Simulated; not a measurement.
# I: single points about a listed cell

How do energy, forces, pressure and gap of I change under random distortions, further strains and shifts, distortions that keep the symmetry? Each case is one self-consistent run.

Method: DFT PBE, scalar-relativistic, plane waves, PAW.

**1. The system as given**

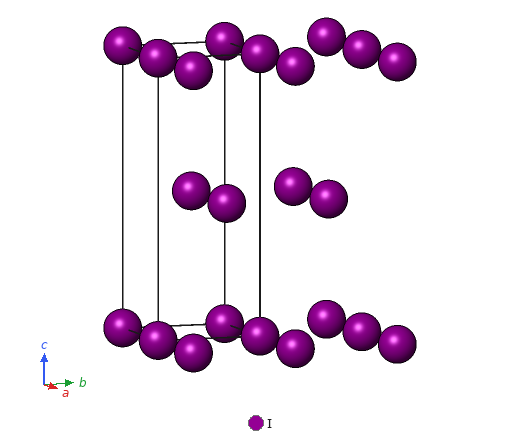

The starting structure, seen slightly off an axis (iodine purple). 2×2×1 cells are drawn. Atoms on the faces are drawn again on the opposite ones. The cell drawn here is the conventional one.

Structure file:

```cif
data_structure
_symmetry_space_group_name_H-M 'I4/mmm'
_symmetry_Int_Tables_number 139
_cell_length_a 3.2349
_cell_length_b 3.2349
_cell_length_c 8.5296
_cell_angle_alpha 90.000
_cell_angle_beta 90.000
_cell_angle_gamma 90.000
_cell_volume 89.26
loop_
_atom_site_label
_atom_site_type_symbol
_atom_site_symmetry_multiplicity
_atom_site_Wyckoff_symbol
_atom_site_fract_x
_atom_site_fract_y
_atom_site_fract_z
_atom_site_occupancy
I1 I 2 a 0.00000 0.00000 0.00000 1
```

The structure comes from the Materials Project (structure only).

**2. A change within the space group**

Against the listed cell: strain xx, yy, zz, yz, xz, xy = +1.7, +1.7, +3.2, +0.0, +0.0, +0.0 %.

File input.yaml:

```yaml
crystal:
  lattice:
    - [-1.6457129563, 1.6457129563, 4.4032863158]
    - [1.6457129563, -1.6457129563, 4.4032863158]
    - [1.6457129563, 1.6457129563, -4.4032863158]
  atoms:
    - { symbol: I, position: [0.0, 0.0, 0.0] }
basis:
  ecutwfc: 420
kpoints:
  mp_grid: { grid: [16, 16, 16] }
hamiltonian:
  xc: pbe
scf:
  occupations: { method: gaussian, width: 0.1 }
output:
  forces: true
  stress: true
  eigenvalues: true
  populations: true
```

Run with:

```
$ dft run input.yaml --threads 1 --pin off --max-ram 1331MiB --backend cpu --events-out ev --progress --plain --runs-dir out
```

The program printed, cut to the lines that bear on the results:

```text
Warning: RAYON_NUM_THREADS=1 ignored (pool sized by the plan → 1); use --threads N
[...]
Pseudopotentials: kind: paw
Pseudopotential: I, paw, valence charge 17, recommended cutoff 420 eV (normal), I.paw
Functional definition: PBE
[...]
Crystal: 1 atoms, lattice volume = 47.703 Å³
Basis set: ecut = 420 eV, 955 PW (Γ), FFT grids on a1+a3, a2+a3, a3, exchange–correlation on 48×48×72 points (8 copies of the dense FFT grid, shifted against one another)
Bands: 13, of which v1, the nominal top of the filled ones, is band 9 counted from 1 (8 counted from 0)
Symmetry: 16 space group operations
Space group: I4/mmm (ITA 139), of the structure as read, at distance tolerance 3.6e-5 Å
k-points: 349 of 4096
[...]
SCF iter   1: F=—  HF=-7512.805681 eV  |F-HF|=—  |Δ(HF+E_count)|=         —  Δρ=6.13e-4  dr2=2.82e-4  ethr=1.77e-3  ⟨swp⟩=6.1  Hψ=30208  notcnv=0
[...]
SCF iter   6: F=-7512.805658 eV  HF=-7512.805658 eV  |F-HF|=6.13e-8  |Δ(HF+E_count)|=   1.94e-8  Δρ=1.16e-5  dr2=9.50e-8  ethr=5.88e-10  ⟨swp⟩=7.3  Hψ=21279  notcnv=0
[...]
SCF converged after 6 iterations
Free energy (F): -7512.805658 eV
[...]
E sigma→0 (E₀):  -7512.804744 eV
Entropy (-TS):   -0.001828 eV (-1.828 meV/atom)
Fermi energy:    4.021164 eV
[...]
--- Forces (eV/Å), atoms counted from 1 ---
  atom   1  I      0.00000000     0.00000000     0.00000000
[...]
--- Stress (GPa, compression-positive) ---
       -1.557873       0.000000       0.000000
        0.000000      -1.557873      -0.000000
       -0.000000       0.000000       0.087323
  P = ⅓ Tr σ = -1.0095 GPa (-10.095 kbar)
--- Band table (eV; the first three rows and the last of 349) ---
  k-point 0: bands = ["-41.1108", "-41.0953", "-40.8883", "-40.8883", "-40.8261", "-9.3588", "1.9089", "4.8144", "4.8144", "8.4048", "11.5712", "11.9855", "16.4769"]
[...]
--- Löwdin populations: 1 site ---
  site symbol       q [e]
     0      I     16.9719
  spilling = 0.001653 (of n_electrons = 17.000000)
```

Wall time 27 s (1 thread of an x86-64 CPU, shared host); peak memory 0.47 GiB.

Per atom:

| atom | Löwdin electrons |
| --- | --- |
| I1 | 16.97 |

**3. Changed: mixing.algorithm msr1, mixing.beta 0.05, mixing.ndim 16**

Edit input.yaml of step 2 so:

```diff
@@ -15,6 +15,6 @@
   occupations: { method: gaussian, width: 0.1 }
+  mixing: { algorithm: msr1, beta: 0.05, ndim: 16 }
 output:
   forces: true
+  eigenvalues: true
   stress: true
-  eigenvalues: true
-  populations: true
```

Run with:

```
$ dft run input.yaml --threads 1 --pin off --max-ram 1331MiB --backend cpu --events-out ev --progress --plain --runs-dir out
```

The program printed, cut to the lines that bear on the results:

```text
Warning: RAYON_NUM_THREADS=1 ignored (pool sized by the plan → 1); use --threads N
[...]
Pseudopotentials: kind: paw
Pseudopotential: I, paw, valence charge 17, recommended cutoff 420 eV (normal), I.paw
Functional definition: PBE
[...]
Crystal: 1 atoms, lattice volume = 47.703 Å³
Basis set: ecut = 420 eV, 955 PW (Γ), FFT grids on a1+a3, a2+a3, a3, exchange–correlation on 48×48×72 points (8 copies of the dense FFT grid, shifted against one another)
Bands: 13, of which v1, the nominal top of the filled ones, is band 9 counted from 1 (8 counted from 0)
Symmetry: 16 space group operations
Space group: I4/mmm (ITA 139), of the structure as read, at distance tolerance 3.6e-5 Å
k-points: 349 of 4096
[...]
SCF iter   1: F=—  HF=-7512.805681 eV  |F-HF|=—  |Δ(HF+E_count)|=         —  Δρ=6.13e-4  dr2=2.82e-4  ethr=1.77e-3  ⟨swp⟩=6.1  Hψ=30208  notcnv=0
[...]
SCF iter  11: F=-7512.805658 eV  HF=-7512.805658 eV  |F-HF|=3.05e-9  |Δ(HF+E_count)|=   9.58e-8  Δρ=2.60e-6  dr2=3.85e-9  ethr=5.88e-10  ⟨swp⟩=7.0  Hψ=20257  notcnv=0
[...]
SCF converged after 11 iterations
Free energy (F): -7512.805658 eV
[...]
E sigma→0 (E₀):  -7512.804744 eV
Entropy (-TS):   -0.001828 eV (-1.828 meV/atom)
Fermi energy:    4.021214 eV
[...]
--- Forces (eV/Å), atoms counted from 1 ---
  atom   1  I     -0.00000000    -0.00000000     0.00000000
[...]
--- Stress (GPa, compression-positive) ---
       -1.557821       0.000000       0.000000
        0.000000      -1.557821       0.000000
       -0.000000      -0.000000       0.087210
  P = ⅓ Tr σ = -1.0095 GPa (-10.095 kbar)
--- Band table (eV; the first three rows and the last of 349) ---
  k-point 0: bands = ["-41.1104", "-41.0949", "-40.8878", "-40.8878", "-40.8256", "-9.3586", "1.9091", "4.8145", "4.8145", "8.4049", "11.5712", "11.9856", "16.4771"]
[...]
```

Run time: 47 s. Hardware: 1 thread of an x86-64 CPU, shared host; peak memory 0.54 GiB.

| run | ending | energy change | pressure (GPa) | gap (eV) | force (eV/Å) | cycles | time |
| --- | --- | --- | --- | --- | --- | --- | --- |
| step 2 | converged | 0 | -1.0 | 0.00 | 0.00 | 6 | 27 s |
| variant | converged | 0.0 meV/atom | -1.0 | 0.00 | 0.00 | 11 | 47 s |

With the changed mixing the energy agrees within 0.5 meV/atom. Cost: 11 SCF cycles against 6, 47 s against 27 s.

**4. A random distortion, cell strained**

The change: strain xx, yy, zz, yz, xz, xy = +3.5, +4.2, +3.8, +0.2, -0.2, +0.5 %.

File input.yaml:

```yaml
crystal:
  lattice:
    - [-1.6753285229, 1.6876580276, 4.434480075]
    - [1.6553692214, -1.6665898761, 4.4189201483]
    - [1.6915030829, 1.6827644361, -4.4264898424]
  atoms:
    - { symbol: I, position: [0.0, 0.0, 0.0] }
basis:
  ecutwfc: 420
kpoints:
  mp_grid: { grid: [12, 12, 16] }
hamiltonian:
  xc: pbe
scf:
  occupations: { method: gaussian, width: 0.1 }
output:
  forces: true
  stress: true
  eigenvalues: true
```

Run with:

```
$ dft run input.yaml --threads 1 --pin off --max-ram 1331MiB --backend cpu --events-out ev --progress --plain --runs-dir out
```

The program printed, cut to the lines that bear on the results:

```text
Warning: RAYON_NUM_THREADS=1 ignored (pool sized by the plan → 1); use --threads N
[...]
Pseudopotentials: kind: paw
Pseudopotential: I, paw, valence charge 17, recommended cutoff 420 eV (normal), I.paw
Functional definition: PBE
[...]
Crystal: 1 atoms, lattice volume = 49.933 Å³
Basis set: ecut = 420 eV, 985 PW (Γ), FFT grids on a1+a3, a2+a3, −a2, exchange–correlation on 48×48×72 points (8 copies of the dense FFT grid, shifted against one another)
Bands: 13, of which v1, the nominal top of the filled ones, is band 9 counted from 1 (8 counted from 0)
Symmetry: 2 space group operations
Space group: P-1 (ITA 2), of the structure as read, at distance tolerance 3.7e-5 Å
k-points: 1156 of 2304
[...]
SCF iter   1: F=—  HF=-7512.773439 eV  |F-HF|=—  |Δ(HF+E_count)|=         —  Δρ=6.73e-4  dr2=3.84e-4  ethr=1.77e-3  ⟨swp⟩=6.0  Hψ=100770  notcnv=0
[...]
SCF iter   6: F=-7512.773442 eV  HF=-7512.773442 eV  |F-HF|=6.14e-8  |Δ(HF+E_count)|=   8.79e-8  Δρ=1.12e-5  dr2=9.57e-8  ethr=5.88e-10  ⟨swp⟩=5.2  Hψ=78051  notcnv=0
[...]
SCF converged after 6 iterations
Free energy (F): -7512.773442 eV
[...]
E sigma→0 (E₀):  -7512.772125 eV
Entropy (-TS):   -0.002634 eV (-2.634 meV/atom)
Fermi energy:    3.440888 eV
[...]
--- Forces (eV/Å), atoms counted from 1 ---
  atom   1  I      0.00000000     0.00000000     0.00000000
[...]
--- Stress (GPa, compression-positive) ---
       -2.817336      -0.042083       0.009366
       -0.042083      -2.757989      -0.009573
        0.009367      -0.009573       0.074522
  P = ⅓ Tr σ = -1.8336 GPa (-18.336 kbar)
--- Band table (eV; the first three rows and the last of 1156) ---
  k-point 0: bands = ["-41.5546", "-41.5439", "-41.3378", "-41.3314", "-41.2699", "-9.6229", "1.5789", "4.0913", "4.2074", "8.0092", "11.0751", "11.3423", "15.8075"]
[...]
```

Wall time 61 s (1 thread of an x86-64 CPU, shared host); peak memory 0.87 GiB.

**5. A distortion that keeps the symmetry**

The change: strain xx, yy, zz, yz, xz, xy = -2.9, -2.9, -5.9, +0.0, +0.0, +0.0 %.

File input.yaml:

```yaml
crystal:
  lattice:
    - [-1.5703395067, 1.5703395067, 4.012629903]
    - [1.5703395067, -1.5703395067, 4.012629903]
    - [1.5703395067, 1.5703395067, -4.012629903]
  atoms:
    - { symbol: I, position: [0.0, 0.0, 0.0] }
basis:
  ecutwfc: 420
kpoints:
  mp_grid: { grid: [16, 16, 16] }
hamiltonian:
  xc: pbe
scf:
  occupations: { method: gaussian, width: 0.1 }
output:
  forces: true
  stress: true
  eigenvalues: true
  populations: true
```

Run with:

```
$ dft run input.yaml --threads 1 --pin off --max-ram 1331MiB --backend cpu --events-out ev --progress --plain --runs-dir out
```

The program printed, cut to the lines that bear on the results:

```text
Warning: RAYON_NUM_THREADS=1 ignored (pool sized by the plan → 1); use --threads N
[...]
Pseudopotentials: kind: paw
Pseudopotential: I, paw, valence charge 17, recommended cutoff 420 eV (normal), I.paw
Functional definition: PBE
[...]
Crystal: 1 atoms, lattice volume = 39.580 Å³
Basis set: ecut = 420 eV, 785 PW (Γ), FFT grids on a1+a3, a2+a3, a3, exchange–correlation on 48×48×64 points (8 copies of the dense FFT grid, shifted against one another)
Bands: 13, of which v1, the nominal top of the filled ones, is band 9 counted from 1 (8 counted from 0)
Symmetry: 16 space group operations
Space group: I4/mmm (ITA 139), of the structure as read, at distance tolerance 3.4e-5 Å
k-points: 349 of 4096
[...]
SCF iter   1: F=—  HF=-7512.781824 eV  |F-HF|=—  |Δ(HF+E_count)|=         —  Δρ=7.51e-4  dr2=2.04e-4  ethr=1.77e-3  ⟨swp⟩=6.0  Hψ=29900  notcnv=0
[...]
SCF iter   6: F=-7512.781741 eV  HF=-7512.781741 eV  |F-HF|=6.12e-9  |Δ(HF+E_count)|=   2.62e-7  Δρ=7.66e-6  dr2=4.19e-8  ethr=5.88e-10  ⟨swp⟩=5.1  Hψ=24775  notcnv=0
[...]
SCF converged after 6 iterations
Free energy (F): -7512.781741 eV
[...]
E sigma→0 (E₀):  -7512.781049 eV
Entropy (-TS):   -0.001386 eV (-1.386 meV/atom)
Fermi energy:    6.430403 eV
[...]
--- Forces (eV/Å), atoms counted from 1 ---
  atom   1  I      0.00000000     0.00000000     0.00000000
[...]
--- Stress (GPa, compression-positive) ---
        3.781663      -0.000000       0.000000
       -0.000000       3.781663      -0.000000
        0.000000      -0.000000       0.561358
  P = ⅓ Tr σ = 2.7082 GPa (27.082 kbar)
--- Band table (eV; the first three rows and the last of 349) ---
  k-point 0: bands = ["-39.0943", "-39.0616", "-38.8616", "-38.8616", "-38.8082", "-7.8955", "3.9718", "7.4460", "7.4460", "10.5225", "13.8056", "14.7818", "18.9016"]
[...]
--- Löwdin populations: 1 site ---
  site symbol       q [e]
     0      I     16.9586
  spilling = 0.002436 (of n_electrons = 17.000000)
```

It took 13 s on 1 thread of an x86-64 CPU, shared host; peak memory 0.44 GiB.

Site by site:

| atom | Löwdin electrons |
| --- | --- |
| I1 | 16.96 |

**6. Changed: occupations.method cold, occupations.width 0.001, chi_scale 0.0**

Edit input.yaml of step 5 so:

```diff
@@ -14,7 +14,7 @@
 scf:
-  occupations: { method: gaussian, width: 0.1 }
+  occupations: { method: cold, width: 0.001 }
+  initial_density: { chi_scale: 0.0 }
 output:
   forces: true
+  eigenvalues: true
   stress: true
-  eigenvalues: true
-  populations: true
```

Run with:

```
$ dft run input.yaml --threads 1 --pin off --max-ram 1331MiB --backend cpu --events-out ev --progress --plain --runs-dir out
```

The program printed, cut to the lines that bear on the results:

```text
Warning: RAYON_NUM_THREADS=1 ignored (pool sized by the plan → 1); use --threads N
[...]
Pseudopotentials: kind: paw
Pseudopotential: I, paw, valence charge 17, recommended cutoff 420 eV (normal), I.paw
Functional definition: PBE
[...]
Crystal: 1 atoms, lattice volume = 39.580 Å³
Basis set: ecut = 420 eV, 785 PW (Γ), FFT grids on a1+a3, a2+a3, a3, exchange–correlation on 48×48×64 points (8 copies of the dense FFT grid, shifted against one another)
Bands: 13, of which v1, the nominal top of the filled ones, is band 9 counted from 1 (8 counted from 0)
Symmetry: 16 space group operations
Space group: I4/mmm (ITA 139), of the structure as read, at distance tolerance 3.4e-5 Å
k-points: 349 of 4096
[...]
SCF iter   1: F=—  HF=-7512.809668 eV  |F-HF|=—  |Δ(HF+E_count)|=         —  Δρ=1.37e-2  dr2=7.68e-2  ethr=3.10e-3  ⟨swp⟩=6.1  Hψ=29897  notcnv=0
[...]
SCF iter   7: F=-7512.781018 eV  HF=-7512.781018 eV  |F-HF|=1.44e-8  |Δ(HF+E_count)|=   2.58e-7  S|Δr|=    0.00e0  Δρ=5.28e-6  dr2=5.18e-9  ethr=5.88e-10  ⟨swp⟩=8.3  Hψ=21348  notcnv=0
[...]
SCF converged after 7 iterations
Stability not checked: this state was not tested for a lower state beside it, because cold or Methfessel-Paxton smearing, or corrected tetrahedra, fill the levels in a way that the test cannot read (fill_not_monotonic; see scf.lower_state_search)
Free energy (F): -7512.781018 eV
[...]
E sigma→0 (E₀):  -7512.781018 eV
Entropy (-TS):   -0.000001 eV (-0.001 meV/atom)
Fermi energy:    6.432753 eV
[...]
--- Forces (eV/Å), atoms counted from 1 ---
  atom   1  I     -0.00000000     0.00000000     0.00000000
[...]
--- Stress (GPa, compression-positive) ---
        3.779333      -0.000000       0.000000
       -0.000000       3.779333      -0.000000
        0.000000      -0.000000       0.541628
  P = ⅓ Tr σ = 2.7001 GPa (27.001 kbar)
--- Band table (eV; the first three rows and the last of 349) ---
  k-point 0: bands = ["-39.0941", "-39.0615", "-38.8614", "-38.8614", "-38.8079", "-7.8955", "3.9719", "7.4460", "7.4460", "10.5228", "13.8056", "14.7819", "18.9020"]
[...]
```

It took 13 s on 1 thread of an x86-64 CPU, shared host; peak memory 0.44 GiB.

| run | ending | energy change | pressure (GPa) | gap (eV) | force (eV/Å) | cycles | time |
| --- | --- | --- | --- | --- | --- | --- | --- |
| step 5 | converged | 0 | 2.7 | 0.00 | 0.00 | 6 | 13 s |
| variant | converged | 0.0 meV/atom (σ→0) | 2.7 | 0.00 | 0.00 | 7 | 13 s |

Changing the smearing and start hardly moves the energy: 0.0 meV/atom. Cost: 7 SCF cycles against 6.

**7. A change within a subgroup**

The change: strain xx, yy, zz, yz, xz, xy = -0.3, -1.4, +2.2, +0.0, +0.0, +0.0 %.

File input.yaml:

```yaml
crystal:
  lattice:
    - [-1.6123771882, 1.5955718203, 4.3571410932]
    - [1.6123771882, -1.5955718203, 4.3571410932]
    - [1.612344839, 1.5955394712, -4.3571410932]
  atoms:
    - { symbol: I, position: [0.0, 0.0, 0.0] }
basis:
  ecutwfc: 420
kpoints:
  mp_grid: { grid: [16, 16, 16] }
hamiltonian:
  xc: pbe
scf:
  occupations: { method: gaussian, width: 0.1 }
output:
  forces: true
  stress: true
  eigenvalues: true
  write_density: true
  write_potential: true
  elf: true
  volumetric_format: npy
```

Run with:

```
$ dft run input.yaml --threads 1 --pin off --max-ram 1331MiB --backend cpu --events-out ev --progress --plain --runs-dir out
```

The program printed, cut to the lines that bear on the results:

```text
Warning: 4 symmetry operations that the atoms keep within the bar at which the run's group was sought (crystal.symmetry.tolerance 1.0e-5, or twice it) were not taken beside the 4 unitary ones that the detection took (of a slab, those that keep its plane). If the more symmetric cell is [...]
Warning: RAYON_NUM_THREADS=1 ignored (pool sized by the plan → 1); use --threads N
[...]
Pseudopotentials: kind: paw
Pseudopotential: I, paw, valence charge 17, recommended cutoff 420 eV (normal), I.paw
Functional definition: PBE
[...]
Crystal: 1 atoms, lattice volume = 44.837 Å³
Basis set: ecut = 420 eV, 891 PW (Γ), exchange–correlation on 72×72×72 points (8 copies of the dense FFT grid, shifted against one another)
Bands: 13, of which v1, the nominal top of the filled ones, is band 9 counted from 1 (8 counted from 0)
Symmetry: 4 space group operations
Space group: C2/m (ITA 12), of the structure as read, at distance tolerance 3.6e-5 Å
k-points: 1098 of 4096
[...]
SCF iter   1: F=—  HF=-7512.811659 eV  |F-HF|=—  |Δ(HF+E_count)|=         —  Δρ=5.42e-4  dr2=1.48e-4  ethr=1.77e-3  ⟨swp⟩=6.1  Hψ=95154  notcnv=0
[...]
SCF iter   6: F=-7512.811793 eV  HF=-7512.811793 eV  |F-HF|=5.64e-8  |Δ(HF+E_count)|=   5.67e-8  Δρ=9.88e-6  dr2=5.93e-8  ethr=5.88e-10  ⟨swp⟩=10.9  Hψ=95356  notcnv=0
[...]
SCF converged after 6 iterations
Free energy (F): -7512.811793 eV
[...]
E sigma→0 (E₀):  -7512.811068 eV
Entropy (-TS):   -0.001450 eV (-1.450 meV/atom)
Fermi energy:    4.868408 eV
[...]
--- Forces (eV/Å), atoms counted from 1 ---
  atom   1  I      0.00000000     0.00000000     0.00000000
[...]
--- Stress (GPa, compression-positive) ---
        0.572521       0.000030       0.000000
        0.000030       1.086715      -0.000000
        0.000000      -0.000000       0.109994
  P = ⅓ Tr σ = 0.5897 GPa (5.897 kbar)
--- Band table (eV; the first three rows and the last of 1098) ---
  k-point 0: bands = ["-40.4720", "-40.4482", "-40.2475", "-40.2415", "-40.1864", "-8.9826", "2.3943", "5.6545", "5.8619", "8.9593", "12.2675", "12.9598", "17.4049"]
[...]
```

Wall time 71 s (1 thread of an x86-64 CPU, shared host); peak memory 0.8 GiB.

The maps below are laid out on this run's own conventional cell (a, b, c = 3.191, 3.225, 8.714 Å).

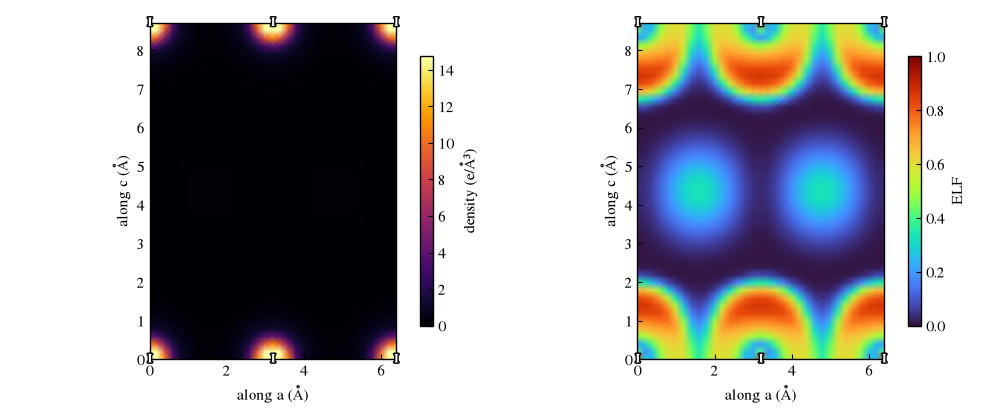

Density (left) and ELF (right) in a lattice plane of the grid's cell (edges 3.19 and 8.71 Å, at 0.000 of the third edge), which holds I. Only atoms in the plane are labelled; the density scale stops at 14.73 e/Å³. Both are smooth fields of the valence electrons: close to the nuclei they are not physical.

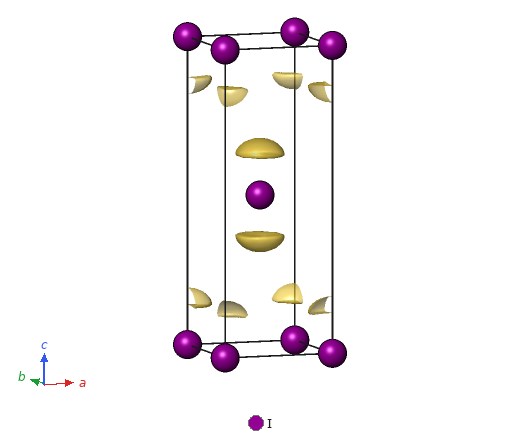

Surface of ELF = 0.81, drawn in one cell.

Maxima of ELF outside the ion cores: 0.87 beside I, off the lines to its neighbours, 1.4 Å from I.

**8. A change within the space group**

Against the listed cell: strain xx, yy, zz, yz, xz, xy = +1.0, +1.0, -5.0, +0.0, +0.0, +0.0 %.

File input.yaml:

```yaml
crystal:
  lattice:
    - [-1.6339540512, 1.6339540512, 4.0524205616]
    - [1.6339540512, -1.6339540512, 4.0524205616]
    - [1.6339540512, 1.6339540512, -4.0524205616]
  atoms:
    - { symbol: I, position: [0.0, 0.0, 0.0] }
basis:
  ecutwfc: 420
kpoints:
  mp_grid: { grid: [18, 18, 18] }
hamiltonian:
  xc: pbe
scf:
  occupations: { method: gaussian, width: 0.1 }
output:
  forces: true
  stress: true
  eigenvalues: true
```

Run with:

```
$ dft run input.yaml --threads 1 --pin off --max-ram 1331MiB --backend cpu --events-out ev --progress --plain --runs-dir out
```

The program printed, cut to the lines that bear on the results:

```text
Warning: RAYON_NUM_THREADS=1 ignored (pool sized by the plan → 1); use --threads N
[...]
Pseudopotentials: kind: paw
Pseudopotential: I, paw, valence charge 17, recommended cutoff 420 eV (normal), I.paw
Functional definition: PBE
[...]
Crystal: 1 atoms, lattice volume = 43.277 Å³
Basis set: ecut = 420 eV, 849 PW (Γ), FFT grids on a1+a3, a2+a3, a3, exchange–correlation on 48×48×64 points (8 copies of the dense FFT grid, shifted against one another)
Bands: 13, of which v1, the nominal top of the filled ones, is band 9 counted from 1 (8 counted from 0)
Symmetry: 16 space group operations
Space group: I4/mmm (ITA 139), of the structure as read, at distance tolerance 3.5e-5 Å
k-points: 480 of 5832
[...]
SCF iter   1: F=—  HF=-7512.796675 eV  |F-HF|=—  |Δ(HF+E_count)|=         —  Δρ=5.94e-4  dr2=1.49e-4  ethr=1.77e-3  ⟨swp⟩=6.0  Hψ=41371  notcnv=0
[...]
SCF iter   6: F=-7512.796666 eV  HF=-7512.796666 eV  |F-HF|=7.46e-11  |Δ(HF+E_count)|=   1.60e-9  Δρ=6.72e-7  dr2=1.41e-10  ethr=2.66e-10  ⟨swp⟩=4.8  Hψ=29946  notcnv=0
[...]
SCF converged after 6 iterations
Free energy (F): -7512.796666 eV
[...]
E sigma→0 (E₀):  -7512.794784 eV
Entropy (-TS):   -0.003764 eV (-3.764 meV/atom)
Fermi energy:    5.007716 eV
[...]
--- Forces (eV/Å), atoms counted from 1 ---
  atom   1  I      0.00000000     0.00000000     0.00000000
[...]
--- Stress (GPa, compression-positive) ---
       -0.933611       0.000000       0.000000
        0.000000      -0.933611       0.000000
        0.000000       0.000000       0.448636
  P = ⅓ Tr σ = -0.4729 GPa (-4.729 kbar)
--- Band table (eV; the first three rows and the last of 480) ---
  k-point 0: bands = ["-40.1127", "-40.0954", "-39.8899", "-39.8899", "-39.8291", "-8.4803", "3.1960", "5.9307", "5.9307", "9.6569", "12.6759", "13.2336", "17.4626"]
[...]
```

It took 19 s on 1 thread of an x86-64 CPU, shared host; peak memory 0.52 GiB.

**9. All points side by side**

| step | case | energy (meV/atom) | pressure (GPa) | largest force (eV/Å) | gap on the mesh (eV) |
| --- | --- | --- | --- | --- | --- |
| 2 | a change within the space group | +0.0 | -1.0 | 0.00 | 0.00 |
| 4 | a random distortion, cell strained | +32.6* | -1.8 | 0.00 | 0.00 |
| 5 | a distortion that keeps the symmetry | +23.7 | 2.7 | 0.00 | 0.00 |
| 7 | a change within a subgroup | -6.3 | 0.6 | 0.00 | 0.00 |
| 8 | a change within the space group | +10.0* | -0.5 | 0.00 | 0.00 |

Energies are counted from step 2, with the smearing taken to zero; a star marks another k mesh, which can shift energies by itself, so starred rows don't rank against the others. A gap of 0.00 means none on the mesh at this level.

In words: With one atom in the cell, moving it shifts the whole crystal, so no force arises from that. The distorted cells of the listed formula and level show no gap on the mesh. The runs treat I without spin-orbit coupling. Spin polarisation is off in the runs that give these values; a magnetic solution could lie lower.
